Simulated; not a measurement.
**Geometry relaxation of C10O (part 1 of 2)**

- system: C10O (slab, 11 atoms in the cell)
- method: DFT PBE, scalar-relativistic, plane waves, PAW, PAW set soft_1, no spin polarisation

The structure derives from a Materials Project entry. The input holds or restrains some coordinates. Forces given for the steps count only the free coordinates.

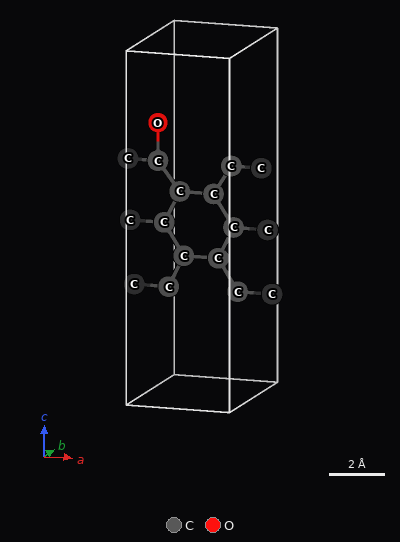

The structure as given in the input (ball-and-stick view of the cell of the calculation, with the vacuum cut short, seen slightly off an axis; neighbours outside the cell are drawn fainter). An atom can appear more than once, as a periodic image. Near neighbours in the periodic cell (some may lie outside the picture): C has 2 C at 1.24 to 1.42 Å; C has 3 C at 1.39 to 1.44 Å; C has 2 C at 1.24 to 1.39 Å and 1 O at 1.42 Å; O has 1 C at 1.42 Å.

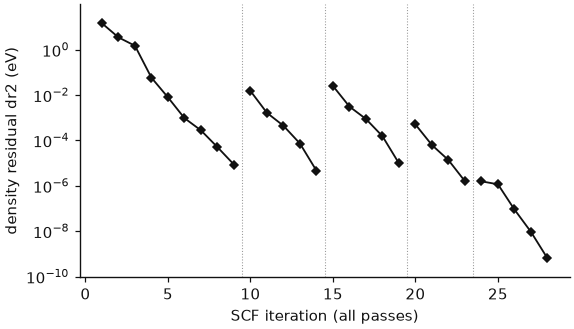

Convergence of the self-consistent field: density residual dr2 against the SCF iteration. The dotted lines part the SCF passes of the relaxation: geometry steps, rejected trials and re-solves on a re-selected basis. The 5 passes take 4 to 9 iterations each, 28 in all.

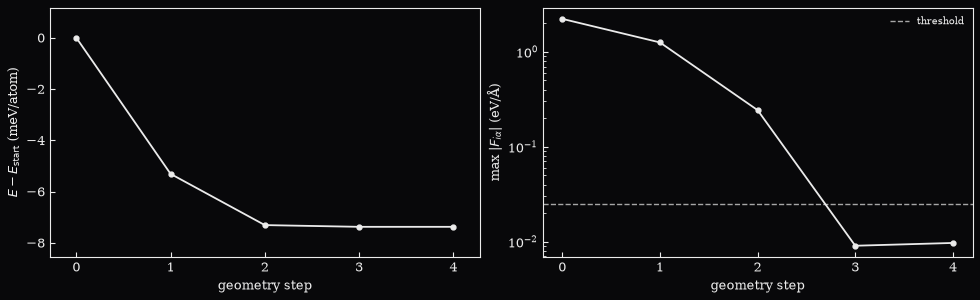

Progress of the restrained relaxation, step by step (the first geometry is step 0 here and step 1 in the log).

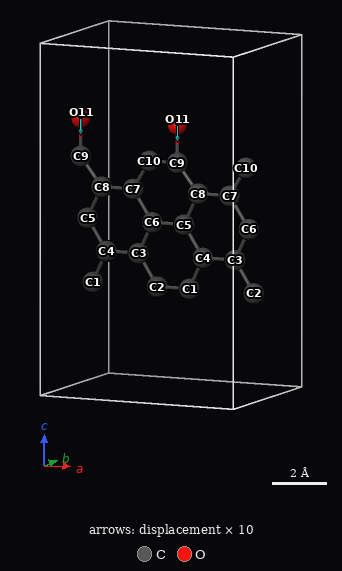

The starting structure with the displacements as teal arrows, magnified 10 times (ball-and-stick view of the 2 repeat of the cell, with the vacuum cut short, seen slightly off an axis). After 4 geometry steps the energy has fallen by 7.4 meV per atom. Largest force component: 2.2 eV/Å at the start, 0.0097 eV/Å at the end. The largest move is that of O11, 0.068 Å. C stays in place. The cell doesn't change. Distances before and after: C9–O11 1.420 → 1.352 Å. (Atoms are counted from 1 in the order of the input.)

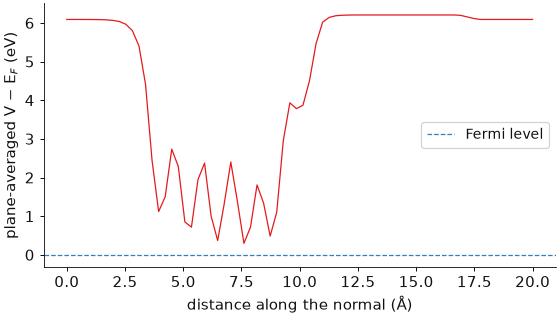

Plane average of the electrostatic potential energy of an electron across the cell, from the Fermi level. The vacuum level lies 6.21 eV above the Fermi level on the upper side and 6.09 eV on the lower.

The input that produced these results follows, with the program's output.

### The input
```yaml
crystal:
  lattice:
    - [4.2718357708, 0.0, 0.0]
    - [-2.1359178854, 8.6110540238, 0.0]
    - [0.0, 0.0, 20.2788010491]
  atoms:
    - { symbol: C, position: [0.1564123854, 0.9794914374, 0.1972503202] }
    - { symbol: C, position: [0.823079052, 0.9794914374, 0.1972503202] }
    - { symbol: C, position: [0.646158104, 0.9589828748, 0.2574344482] }
    - { symbol: C, position: [0.3128247708, 0.9589828748, 0.2574344482] }
    - { symbol: C, position: [0.1338042908, 0.9383829247, 0.3175270418] }
    - { symbol: C, position: [0.8045779619, 0.9383827251, 0.3175270445] }
    - { symbol: C, position: [0.6222261577, 0.9176688648, 0.3778998052] }
    - { symbol: C, position: [0.2954420376, 0.9176688691, 0.3778997289] }
    - { symbol: C, position: [0.094739526, 0.898795768, 0.4329048751] }
    - { symbol: C, position: [0.8040524743, 0.8987950712, 0.4329053295] }
    - { symbol: O, position: [0.094739526, 0.898795768, 0.5029291931] }
basis:
  ecutwfc: 420
kpoints:
  mp_grid: { grid: [7, 3, 1] }
hamiltonian:
  xc: pbe
  pseudopotentials: { kind: paw, paw: { folder: soft_1 } }
scf:
  occupations: { method: gaussian, width: 0.1 }
output:
  forces: true
  eigenvalues: true
relax:
  adjacent_minimum: "off"
  f_tol: 0.025
  max_steps: 16
  constraints: [{ sites: [0, 1, 2, 3, 4, 5, 6, 7, 8, 9] }, { sites: [10], fix: xy }]
efield:
  axis: 3
  dipole_correction: true
  ramp_width: 0.04
```

Launched with:
```bash
dft run input.yaml --threads 2 --pin off --max-ram 6144MiB --backend cpu --events-out ev --progress --plain --runs-dir out
```

### The program's output
```
Engine: dft, x86_64-unknown-linux-gnu
Pseudopotentials: kind: paw
Pseudopotential: C, paw, valence charge 4, recommended cutoff 420 eV (normal), [file]
Pseudopotential: O, paw, valence charge 6, recommended cutoff 420 eV (normal), [file]
Functional definition: PBE
  parameter kappa = 0.804
  parameter beta = 0.06672455060314922
  exchange = pbe_x(kappa = kappa, mu = beta*pi^2/3)
  correlation = pbe_c(beta = beta)
Crystal: 11 atoms, lattice volume = 745.956 Å³
Basis set: ecut = 420 eV, 14525 PW (Γ), exchange–correlation on 60×120×288 points (8 copies of the dense FFT grid, shifted against one another)
Bands: 34, of which v1, the nominal top of the filled ones, is band 23 counted from 1 (22 counted from 0)
Symmetry: 1 space group operations
Space group: P1 (ITA 1), of the structure as read, at distance tolerance 9.1e-5 Å
k-points: 11 of 21 (time reversal used)
Non-local potential: C, projectors of the file, l = 0: 2, l = 1: 2, l = 2: 1
Non-local potential: O, projectors of the file, l = 0: 2, l = 1: 2, l = 2: 1
PAW form: soft (Blöchl's): semilocal exchange-correlation on the pseudo side does not see the compensation charge
PAW one-centre angular grid: C, 110 points (default); XC on 64 Gauss nodes
PAW one-centre angular grid: O, 110 points (default); XC on 64 Gauss nodes
Initial density: superposition of atomic densities (neutral atoms: chi_scale 0, normalization atom)
Initial wavefunctions: pseudopotential atomic-orbital guess
Functional: x = pbe(κ = 0.804, μ = 0.2195149727645171), c = pbe(β = 0.06672455060314922)
SCF iter   1: F=—  HF=-3071.165794 eV  |F-HF|=—  |Δ(HF+E_count)|=         —  Δρ=4.74e-2  dr2=1.48e1  ethr=3.10e-3  p=-0.000 e·Å  D=-9.02e-8 V/Å  ΔV_dip=0.00 eV  dr2_dipole=9.56e-4  V_vac-E_F(+/−)=8.17/8.17 eV  ⟨swp⟩=7.7  Hψ=2039  notcnv=0  defer=20
efield: sawtooth ramp at fractional position 0.8301 (placed from the atoms, in the widest stretch of the axis that holds none; the zero of the levels goes with the place), width 0.0400; the density the first Hamiltonian is built on has a dipole p = -0.000 e·Å; the dipole correction subtracts the counter field D = -9.02e-8 V/Å, which shifts the + side's vacuum level by +0.00 eV against the − side's; the planar-averaged density in the ramp window peaks in size at 1.6e-7 e/Å³
preconditioner: auto → LDOS  [insulator: Δε(μ)=0.664 eV  Ē_g=13.227 eV  σ=0.100 eV  W_gap=0.55  n_scr=62 (ndim 8)  ℏωp=8.9 eV  f_vac=0.767  D(μ)=3.91/eV (n_scr^D=16)  ε∞_Penn≈1.4  β→1.0]
SCF iter   2: F=—  HF=-3065.978979 eV  |F-HF|=—  |Δ(HF+E_count)|=    5.19e0  Δρ=1.93e-2  dr2=3.54e0  ethr=3.10e-3  p=0.193 e·Å  D=4.68e-2 V/Å  ΔV_dip=-0.95 eV  dr2_dipole=3.47e-1  V_vac-E_F(+/−)=5.48/6.43 eV  ⟨swp⟩=4.5  Hψ=1090  notcnv=0  defer=49
SCF iter   3: F=—  HF=-3065.382408 eV  |F-HF|=—  |Δ(HF+E_count)|=   5.97e-1  Δρ=9.47e-3  dr2=1.51e0  ethr=3.10e-3  p=-0.103 e·Å  D=-2.49e-2 V/Å  ΔV_dip=0.51 eV  dr2_dipole=1.50e-1  V_vac-E_F(+/−)=6.57/6.07 eV  ⟨swp⟩=3.0  Hψ=812  notcnv=0  defer=66
SCF iter   4: F=—  HF=-3065.147857 eV  |F-HF|=—  |Δ(HF+E_count)|=   2.35e-1  Δρ=2.26e-3  dr2=5.89e-2  ethr=3.10e-3  p=-0.042 e·Å  D=-1.01e-2 V/Å  ΔV_dip=0.20 eV  dr2_dipole=3.82e-3  V_vac-E_F(+/−)=6.43/6.23 eV  ⟨swp⟩=2.7  Hψ=569  notcnv=0  defer=58
SCF iter   5: F=—  HF=-3065.143033 eV  |F-HF|=—  |Δ(HF+E_count)|=   4.82e-3  Δρ=9.85e-4  dr2=8.01e-3  ethr=1.28e-4  p=-0.049 e·Å  D=-1.20e-2 V/Å  ΔV_dip=0.24 eV  dr2_dipole=9.91e-7  V_vac-E_F(+/−)=6.41/6.17 eV  ⟨swp⟩=2.4  Hψ=629  notcnv=0  defer=56
SCF iter   6: F=—  HF=-3065.142312 eV  |F-HF|=—  |Δ(HF+E_count)|=   7.21e-4  Δρ=3.49e-4  dr2=9.70e-4  ethr=1.74e-5  p=-0.055 e·Å  D=-1.33e-2 V/Å  ΔV_dip=0.27 eV  dr2_dipole=2.89e-6  V_vac-E_F(+/−)=6.40/6.13 eV  ⟨swp⟩=2.0  Hψ=567  notcnv=0  defer=56
SCF iter   7: F=—  HF=-3065.142449 eV  |F-HF|=—  |Δ(HF+E_count)|=   1.37e-4  Δρ=1.84e-4  dr2=2.80e-4  ethr=2.11e-6  p=-0.058 e·Å  D=-1.40e-2 V/Å  ΔV_dip=0.28 eV  dr2_dipole=8.32e-6  V_vac-E_F(+/−)=6.40/6.12 eV  ⟨swp⟩=2.4  Hψ=527  notcnv=0  defer=56
SCF iter   8: F=—  HF=-3065.142533 eV  |F-HF|=—  |Δ(HF+E_count)|=   8.42e-5  Δρ=7.60e-5  dr2=5.09e-5  ethr=6.10e-7  p=-0.060 e·Å  D=-1.46e-2 V/Å  ΔV_dip=0.30 eV  dr2_dipole=1.10e-7  V_vac-E_F(+/−)=6.41/6.11 eV  ⟨swp⟩=2.3  Hψ=541  notcnv=0  defer=56
SCF iter   9: F=-3065.142552 eV  HF=-3065.142550 eV  |F-HF|=2.03e-6  |Δ(HF+E_count)|=   1.68e-5  Δρ=3.21e-5  dr2=8.69e-6  ethr=3.40e-8  p=-0.061 e·Å  D=-1.49e-2 V/Å  ΔV_dip=0.30 eV  dr2_dipole=9.25e-9  V_vac-E_F(+/−)=6.40/6.10 eV  ⟨swp⟩=24.2  Hψ=3259  notcnv=0
SCF 1 converged in 9 iterations: F = -3065.142552 eV  dr2 = 8.69e-6
  greatest PAW one-centre occupation: 0.881 electrons in one spin orbital (limit 2), on the O atom at site 10 (counted from 0), in its partial waves of l = 0
relax step   1: F+E_penalty+E_count = -3065.14255177 eV  Δ(F+E_penalty+E_count) = +0.000e0 eV  max|allowed force component| = 2.226e0 eV/Å  Δτ_max = 0.0000 Å  (9 SCF iters, dr2 threshold 1.56e-5 eV, accepted)
Initial density: handed on by an earlier stage of this run
Initial wavefunctions: those handed on with the density
iter 1 solved again at ethr=3.09e-5 eV; its pass at ethr=3.10e-3 eV (dr2=1.42e-2 eV) is discarded
SCF iter   1: F=—  HF=-3065.203946 eV  |F-HF|=—  |Δ(HF+E_count)|=         —  Δρ=2.20e-3  dr2=1.53e-2  ethr=3.09e-5  p=-0.061 e·Å  D=-1.49e-2 V/Å  ΔV_dip=0.30 eV  dr2_dipole=8.10e-5  V_vac-E_F(+/−)=6.41/6.10 eV  ⟨swp⟩=2.3  Hψ=1197  notcnv=0  defer=60
efield: sawtooth ramp at fractional position 0.8301 (handed on by an earlier solve), width 0.0400; the density the first Hamiltonian is built on has a dipole p = -0.061 e·Å; the dipole correction subtracts the counter field D = -1.49e-2 V/Å, which shifts the + side's vacuum level by +0.30 eV against the − side's; the planar-averaged density in the ramp window peaks in size at 3.6e-7 e/Å³
preconditioner: auto → LDOS  [insulator: Δε(μ)=0.186 eV  Ē_g=12.206 eV  σ=0.100 eV  W_gap=0.59  n_scr=62 (ndim 8)  ℏωp=9.0 eV  f_vac=0.789  D(μ)=4.51/eV (n_scr^D=16)  ε∞_Penn≈1.5  β→1.0]
SCF iter   2: F=—  HF=-3065.199302 eV  |F-HF|=—  |Δ(HF+E_count)|=   4.64e-3  Δρ=4.82e-4  dr2=1.66e-3  ethr=3.09e-5  p=-0.039 e·Å  D=-9.55e-3 V/Å  ΔV_dip=0.19 eV  dr2_dipole=3.41e-4  V_vac-E_F(+/−)=6.29/6.10 eV  ⟨swp⟩=2.0  Hψ=606  notcnv=0  defer=60
SCF iter   3: F=—  HF=-3065.200617 eV  |F-HF|=—  |Δ(HF+E_count)|=   1.31e-3  Δρ=2.21e-4  dr2=4.47e-4  ethr=3.62e-6  p=-0.044 e·Å  D=-1.06e-2 V/Å  ΔV_dip=0.22 eV  dr2_dipole=5.62e-5  V_vac-E_F(+/−)=6.31/6.10 eV  ⟨swp⟩=2.0  Hψ=599  notcnv=0  defer=60
SCF iter   4: F=—  HF=-3065.200885 eV  |F-HF|=—  |Δ(HF+E_count)|=   2.68e-4  Δρ=1.24e-4  dr2=7.36e-5  ethr=9.72e-7  p=-0.044 e·Å  D=-1.06e-2 V/Å  ΔV_dip=0.22 eV  dr2_dipole=1.33e-6  V_vac-E_F(+/−)=6.31/6.10 eV  ⟨swp⟩=3.0  Hψ=599  notcnv=0  defer=60
SCF iter   5: F=-3065.200960 eV  HF=-3065.200943 eV  |F-HF|=1.70e-5  |Δ(HF+E_count)|=   5.78e-5  Δρ=3.02e-5  dr2=4.68e-6  ethr=1.60e-7  p=-0.043 e·Å  D=-1.05e-2 V/Å  ΔV_dip=0.21 eV  dr2_dipole=1.18e-7  V_vac-E_F(+/−)=6.31/6.10 eV  ⟨swp⟩=16.4  Hψ=2166  notcnv=0
SCF 2 converged in 5 iterations: F = -3065.200960 eV  dr2 = 4.68e-6
relax step   2: F+E_penalty+E_count = -3065.20095962 eV  Δ(F+E_penalty+E_count) = -5.841e-2 eV  max|allowed force component| = 1.257e0 eV/Å  Δτ_max = 0.0332 Å  (5 SCF iters, dr2 threshold 1.00e-4 eV, accepted)
SCF iter   1: F=—  HF=-3065.228270 eV  |F-HF|=—  |Δ(HF+E_count)|=         —  Δρ=2.77e-3  dr2=2.55e-2  ethr=5.06e-4  p=-0.043 e·Å  D=-1.05e-2 V/Å  ΔV_dip=0.21 eV  dr2_dipole=1.61e-4  V_vac-E_F(+/−)=6.31/6.10 eV  ⟨swp⟩=2.5  Hψ=870  notcnv=0  defer=60
efield: sawtooth ramp at fractional position 0.8301 (handed on by an earlier solve), width 0.0400; the density the first Hamiltonian is built on has a dipole p = -0.043 e·Å; the dipole correction subtracts the counter field D = -1.05e-2 V/Å, which shifts the + side's vacuum level by +0.21 eV against the − side's; the planar-averaged density in the ramp window peaks in size at 5.0e-7 e/Å³
preconditioner: auto → LDOS  [insulator: Δε(μ)=0.174 eV  Ē_g=12.237 eV  σ=0.100 eV  W_gap=0.59  n_scr=62 (ndim 8)  ℏωp=9.0 eV  f_vac=0.790  D(μ)=4.70/eV (n_scr^D=16)  ε∞_Penn≈1.5  β→1.0]
SCF iter   2: F=—  HF=-3065.220629 eV  |F-HF|=—  |Δ(HF+E_count)|=   7.64e-3  Δρ=6.33e-4  dr2=3.14e-3  ethr=5.55e-5  p=-0.015 e·Å  D=-3.69e-3 V/Å  ΔV_dip=0.07 eV  dr2_dipole=6.43e-4  V_vac-E_F(+/−)=6.17/6.10 eV  ⟨swp⟩=2.0  Hψ=759  notcnv=0  defer=60
SCF iter   3: F=—  HF=-3065.222413 eV  |F-HF|=—  |Δ(HF+E_count)|=   1.78e-3  Δρ=3.02e-4  dr2=8.90e-4  ethr=6.83e-6  p=-0.020 e·Å  D=-4.94e-3 V/Å  ΔV_dip=0.10 eV  dr2_dipole=1.17e-4  V_vac-E_F(+/−)=6.19/6.09 eV  ⟨swp⟩=2.0  Hψ=603  notcnv=0  defer=60
SCF iter   4: F=—  HF=-3065.222828 eV  |F-HF|=—  |Δ(HF+E_count)|=   4.15e-4  Δρ=1.78e-4  dr2=1.55e-4  ethr=1.93e-6  p=-0.020 e·Å  D=-4.92e-3 V/Å  ΔV_dip=0.10 eV  dr2_dipole=2.79e-6  V_vac-E_F(+/−)=6.19/6.09 eV  ⟨swp⟩=3.0  Hψ=569  notcnv=0  defer=60
SCF iter   5: F=-3065.222937 eV  HF=-3065.222908 eV  |F-HF|=2.88e-5  |Δ(HF+E_count)|=   8.03e-5  Δρ=4.37e-5  dr2=9.86e-6  ethr=2.15e-7  p=-0.020 e·Å  D=-4.80e-3 V/Å  ΔV_dip=0.10 eV  dr2_dipole=1.17e-7  V_vac-E_F(+/−)=6.19/6.09 eV  ⟨swp⟩=15.5  Hψ=2389  notcnv=0
SCF 3 converged in 5 iterations: F = -3065.222937 eV  dr2 = 9.86e-6
relax step   3: F+E_penalty+E_count = -3065.22293713 eV  Δ(F+E_penalty+E_count) = -2.198e-2 eV  max|allowed force component| = 2.433e-1 eV/Å  Δτ_max = 0.0411 Å  (5 SCF iters, dr2 threshold 9.87e-5 eV, accepted)
```

Run time: a run of the PBE relaxation behind this (11 atoms in its input) took 48 s on 2 threads of Intel Xeon 6975P-C (Granite Rapids), with a peak memory of 0.91 GiB. The host was shared, so the time is rough. The program was a development build.
